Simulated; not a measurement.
# Simulated XPS, UPS and emission spectra of CoSi, part 4 of 4

What would valence photoemission of CoSi look like, and what sets its shape?

What experiments report for this system:
- Band energy, maximum splitting of the lower double Weyl branches midway between Gamma and R: 0.4 eV (ARPES with photon energy varied along Gamma-R; single crystal by chemical vapour transport, cleaved along (001); 25 K; Splitting between two branches, not an energy relative to the Fermi level; taken from second-derivative intensity and EDCs). “Observation of Chiral Fermions with a Large Topological Charge and and Associated Fermi-Arc Surface States in CoSi”, 2018, arxiv:1809.01312.
- Band energy, flat band at Gamma, energy below the Fermi level: 5 meV (ARPES; single crystals from earlier work; Literature ARPES value; position relative to Fermi level possibly shifted by internal electron doping or correlation). Quoted in “Chirality locking charge density waves in a chiral crystal”, 2022, pmc:9133074.

DFT, PBEsol, plane-wave PAW, default files, scalar-relativistic (the session's first sound run).

So far. Step 5 (With r²SCAN): No moment survives the cycle: this start ends non-magnetic. Step 6 (Without spin): Of the bands kept, 2 cross the Fermi level on this path.

The database entry behind the starting cell differs from later determinations by our own check (0.1 to 0.3 % short, probably kX units), so it need not match the best structure at ambient conditions.

## Step 9: Another try

In this try the input is made faulty on purpose, to show what that does.

This step: DFT, PBEsol, plane-wave PAW, default files, scalar-relativistic; changed: hamiltonian.hubbard = {"sites": [{"species": "Co", "l": "d", "u_eff": -5.0}]}, scf.max_iter = 60.

input.yaml reads:

```yaml
crystal:
  lattice:
    - [4.438, 0.0, 0.0]
    - [0.0, 4.438, 0.0]
    - [0.0, 0.0, 4.438]
  atoms:
    - { symbol: Co, position: [0.86, 0.64, 0.36], spin: 2.0 }
    - { symbol: Co, position: [0.64, 0.36, 0.86], spin: 2.0 }
    - { symbol: Co, position: [0.36, 0.86, 0.64], spin: 2.0 }
    - { symbol: Co, position: [0.14, 0.14, 0.14], spin: 2.0 }
    - { symbol: Si, position: [0.157, 0.343, 0.657] }
    - { symbol: Si, position: [0.343, 0.657, 0.157] }
    - { symbol: Si, position: [0.657, 0.157, 0.343] }
    - { symbol: Si, position: [0.843, 0.843, 0.843] }
magnetization:
  spin_polarized: true
kpoints:
  mp_grid: { grid: [8, 8, 8] }
scf:
  occupations: { method: fermi_dirac, width: 0.05 }
  n_extra_bands: 20
  max_iter: 60
hamiltonian:
  xc: pbesol
  pseudopotentials: { kind: paw }
  hubbard: { sites: [{ species: Co, l: d, u_eff: -5.0 }] }
output:
  forces: true
  stress: true
  dos:
    projected: true
    de: 0.05
    e_range: [-28, 12]
    nscf_kmesh: { grid: [12, 12, 12] }
```

Launch:

```
> dft run input.yaml --threads 4 --pin off --max-ram 8192MiB --backend cpu --events-out ev --progress --plain --runs-dir out
```

Numbers of over 12 decimals in the logs are rounded to 6 here.

Log:

```text
Co: projections on atomic orbitals take those of the free atom [Ne] 3s2 3p6 3d7 4s2, of charge +0.00 (hamiltonian.pseudopotentials.projection_atoms); the dataset's partial waves leave at most 1.4e-6 of an orbital's norm unspanned inside its sphere
Si: projections on atomic orbitals take those of the free atom [Ne] 3s2 3p2, of charge +0.00 (hamiltonian.pseudopotentials.projection_atoms); the dataset's partial waves leave at most 6.1e-8 of an orbital's norm unspanned inside its sphere
[...]
Crystal: 8 atoms, lattice volume = 87.410 Å³
Basis set: ecut = 420 eV, 1743 PW (Γ), exchange–correlation on 60×60×60 points (8 copies of the dense FFT grid, shifted against one another)
Bands: 62, of which v1, the nominal top of the filled ones, is band 42 counted from 1 (41 counted from 0)
Symmetry: 12 space group operations
[...]
k-points: 45 of 512 (time reversal used)
[...]
Starting moments: Σ|m| = 8 μB on 4 of 8 sites
[...]
SCF iter   8: F=—  HF=-22879.553881 eV  |F-HF|=—  |Δ(HF+E_count)|=   4.96e-3  Δρ=1.72e-2 (↑1.62e-2 ↓1.72e-2)  dr2=6.04e-4  dr2_m=2.23e-1  M=0.008 μB ∫|m|=0.055 μB  β_m=0.30  ethr=1.94e-6  ⟨swp⟩=2.0  Hψ=7226  notcnv=0  defer=1048
[...]
spin-set hold released at iteration 8 (site moments contracting): the magnetisation degrees of freedom join the quasi-Newton model from the next iteration; the mixer history was flushed
SCF iter   9: F=—  HF=-22879.552073 eV  |F-HF|=—  |Δ(HF+E_count)|=   1.81e-3  Δρ=1.24e-2 (↑1.24e-2 ↓1.15e-2)  dr2=5.05e-4  dr2_m=1.14e-1  M=0.007 μB ∫|m|=0.044 μB  β_m=0.65  ethr=7.19e-7  ⟨swp⟩=2.1  Hψ=7225  notcnv=0  defer=1048
[...]
SCF iter  16: F=-22879.551634 eV  HF=-22879.551634 eV  |F-HF|=7.17e-10  |Δ(HF+E_count)|=   1.02e-8  Δρ=6.82e-7 (↑6.82e-7 ↓5.66e-7)  dr2=4.06e-10  dr2_m=5.26e-11  M=0.000 μB ∫|m|=0.000 μB  ethr=1.19e-10  ⟨swp⟩=2.0  Hψ=14957  notcnv=0
SCF 1 converged in 16 iterations: F = -22879.551634 eV  dr2 = 4.06e-10
[...]
SCF converged after 16 iterations
Magnetization: 0.0000 μB (42.0000 up, 42.0000 down)
Absolute magnetization: 0.0000 μB (∫|ρ↑−ρ↓|, with the PAW one-centre terms)
[...]
Per-site moments (μB) at R_I (Å): [(1.1021300021676143e-6, 0.941734), (1.1021300024548863e-6, 0.941734), (1.1021300020195353e-6, 0.941734), (1.1021300022597873e-6, 0.941734), (-2.7216204360626576e-7, 0.941734), (-2.721620433549511e-7, 0.941734), (-2.721620434812392e-7, 0.941734), (-2.7216204354863094e-7, 0.941734)]
Free energy (F): -22879.551634 eV
[...]
Internal energy: -22879.534914 eV  (E = F + TS)
E sigma→0 (E₀):  -22879.543274 eV
Entropy (-TS):   -0.016720 eV (-2.090 meV/atom)
Fermi energy:    16.993907 eV
[...]
--- Forces (eV/Å), atoms counted from 1 ---
  atom   1  Co    -0.19370984     0.19370984    -0.19370984
  atom   2  Co     0.19370984    -0.19370984    -0.19370984
  atom   3  Co    -0.19370984    -0.19370984     0.19370984
  atom   4  Co     0.19370984     0.19370984     0.19370984
  atom   5  Si     0.01647426    -0.01647426     0.01647426
  atom   6  Si    -0.01647426     0.01647426     0.01647426
  atom   7  Si     0.01647426     0.01647426    -0.01647426
  atom   8  Si    -0.01647426    -0.01647426    -0.01647426
  max |Σ_I F_I| component: 1.04e-16 eV/Å
--- Stress (GPa, compression-positive) ---
       -2.507424      -0.000000       0.000000
       -0.000000      -2.507424       0.000000
        0.000000       0.000000      -2.507424
  P = ⅓ Tr σ = -2.5074 GPa (-25.074 kbar)
--- Band table (eV; the first three rows and the last of 90) ---
  k-point 0 ↑: bands = [... 38 lower, 16.4113, 16.4113, 16.9736, 16.9736, 16.9736, 19.2379, 19.2379, 19.2379, ... 16 higher]
  k-point 1 ↑: bands = [... 38 lower, 16.3834, 16.4076, 16.8032, 16.9289, 17.2137, 18.7808, 18.8782, 19.1442, ... 16 higher]
  k-point 2 ↑: bands = [... 38 lower, 16.3848, 16.3986, 16.6897, 16.8058, 17.5495, 18.4373, 18.4567, 18.6735, ... 16 higher]
  k-point 44 ↓: bands = [... 38 lower, 15.9398, 15.9398, 16.7545, 16.7545, 16.7545, 16.7545, 21.9890, 21.9890, ... 16 higher]
Occupation matrices written to <dir>
```

The job ended after 57 s (4 threads of Arm Neoverse V2, shared host; peak memory 1.1 GiB; 3.7 min of CPU time).

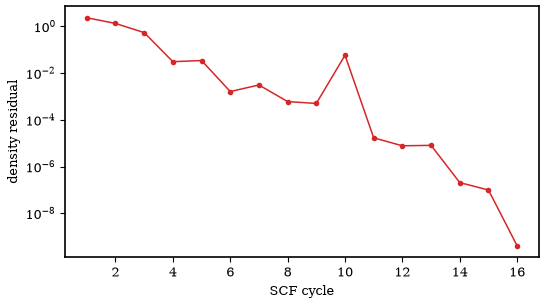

Residual by cycle in this run.

The run finished. A setting was moved off its sound value on purpose, so it serves as a test and not as the result.

The fault put into the input: an enormous or negative U (hamiltonian.hubbard).

The two runs compared:

```tsv
quantity	this run	sound run	difference
smearing term TS (eV)	0.016720	0.014259	0.00246
Fermi energy (eV)	16.994	16.525	0.469
gap by band count (eV)	-0.21905	-0.20467	-0.0144
magnetization (μB)	6.869e-7	-2.838e-8	7.2e-7
absolute magnetization (μB)	8.702e-6	1.026e-6	7.7e-6
pressure (GPa)	-2.5074	-7.1787	4.67
share of occupied states in no projected shell (of the occupied states in the window)	0.0214	0.0209	5.0e-4
DOS at the Fermi level (states/eV/cell)	0.8308	0.6927	0.138
```

One result that differs is the pressure, -2.51 GPa against -7.18 GPa.

## Step 10: Summary of results

```
least gap on the mesh and the path                                : under 0.05 eV or none
strongest listed peak within 13 eV of the zero, at 1486.7 eV      : 2.8 eV binding, mostly Co 3d
strongest listed peak within 13 eV of the zero, at 21.2 eV        : 2.8 eV binding, mostly Co 3d
Co 3d centre of the filled part                                   : -2.34 eV (8.2 states an atom)
PBEsol (71 s on 4 threads)                                        : no clear gap, highest Al Kα peak within 13 eV at 2.8 eV (Co 3d)
LDA (73 s on 4 threads)                                           : no clear gap, highest Al Kα peak within 13 eV at 2.8 eV (Co 3d)
antiparallel start, ending at a net 0.0 μB (5.9 min on 4 threads) : no clear gap, highest Al Kα peak within 13 eV at 2.8 eV (Co 3d)
r²SCAN (2.6 min on 4 threads)                                     : no clear gap, highest Al Kα peak within 13 eV at 2.9 eV (Co 3d)
without spin (33 s on 4 threads)                                  : no clear gap, highest Al Kα peak within 13 eV at 1.2 eV (Co 3d)
```

CoSi is without a gap at the base level, and its valence spectrum changes with photon energy as the shells' cross sections do. At 21.2 eV the valence spectrum has its highest listed peaks within 10.8 eV at 0.3 eV (Co 3d), 1.4 eV (Co 3d) and 2.8 eV (Co 3d). At 1486.7 eV the valence spectrum has its highest listed peaks within 13 eV at 0.3 eV (Co 3d), 1.4 eV (Co 3d) and 2.8 eV (Co 3d). The shell named is the one with most of the intensity, cross sections included, not always the one with most states there. In the main run, from 1486.7 eV towards hard X-rays the Si 3s share grows by 31 points, as its cross section falls more slowly with photon energy than those of the shells it gains on. No difference from the measured values is worked out, since they weren't matched one to one with these outputs. At 21.2 eV the area is led by Co 3d (88 %), at 5950 eV by Si 3s (45 %), since cross sections fall faster with photon energy for shells of higher angular momentum. Kohn–Sham levels aren't quasiparticle energies, so peak positions are approximate. Each run has its own recipe for the spectra (widths, photon energies, in some runs the light), so peak heights and places can differ between runs for that reason too.

[Logs are printed without paths, hosts, clocks, repeated set-up lines and the standing remarks that a program may print on its own settings, such as how far it seeks lower states.]

[Hosts, paths, dates, database ids (printed as entryN), source tags and the programs' standing remarks are cut or masked in the printed files.]

[Maps of the electrostatic potential energy from the program leave out the sawtooth potential of an applied field or a dipole correction, so their vacuum need not be flat; work functions include it.]

[Peak lists hold at most the 14 tallest peaks of each spectrum; further lines can be left out.]
